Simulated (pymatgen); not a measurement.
# X-ray and neutron powder patterns of Ca₃Ru₂O₇

Ca₃Ru₂O₇, orthorhombic, space group Cmc2₁ (No. 36), a = 19.520 Å, b = 5.377 Å and c = 5.556 Å (computed by DFT). Both patterns were computed from this one structure by kinematic theory, for X-rays of 0.7749 Å and neutrons of 1 Å (nuclear scattering alone). The axis d doesn’t depend on the wavelength, so lines of the same planes stand at the same place.

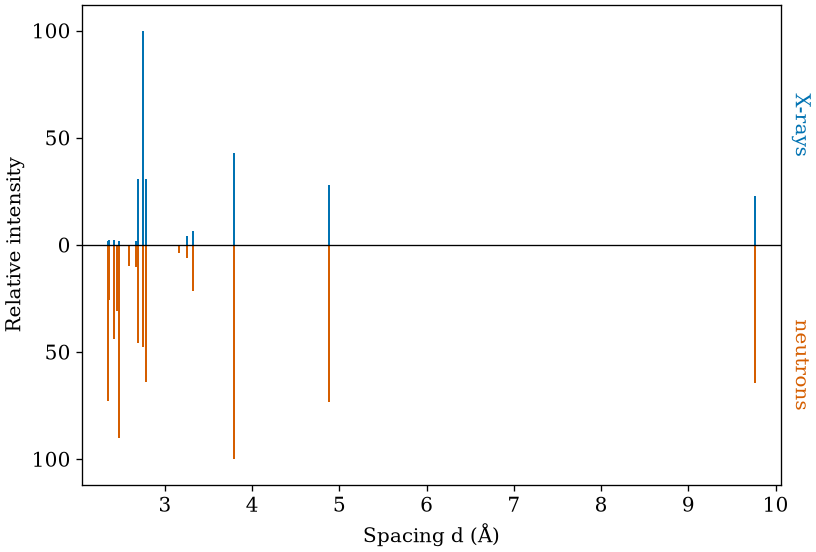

In the range that both cover, (511) (d = 2.746 Å) is the strongest line with X-rays and (111) (d = 3.790 Å) with neutrons. (710) goes from 2 % with X-rays to 90 % with neutrons. (511) goes from 100 % with X-rays to 48 % with neutrons. X-rays scatter from electrons, so Ru with 44 of them outweighs O with 8, and the atoms' scattering falls off towards small d. Neutrons scatter from nuclei, without such a fall-off, and with scattering lengths that have nothing to do with the number of electrons: 7.0 fm for Ru, 4.7 fm for Ca and 5.8 fm for O. Both patterns are scaled to their strongest line in the range shown; lines under about 1 % are missing.

Measured cost of the runs behind these results (pymatgen, Ca3Ru2O7), all on 1 thread of Arm Neoverse V2, shared host:

| run | wall time |
| --- | --- |
| X-ray powder pattern | 1.2 s |
| neutron powder pattern | 1.2 s |
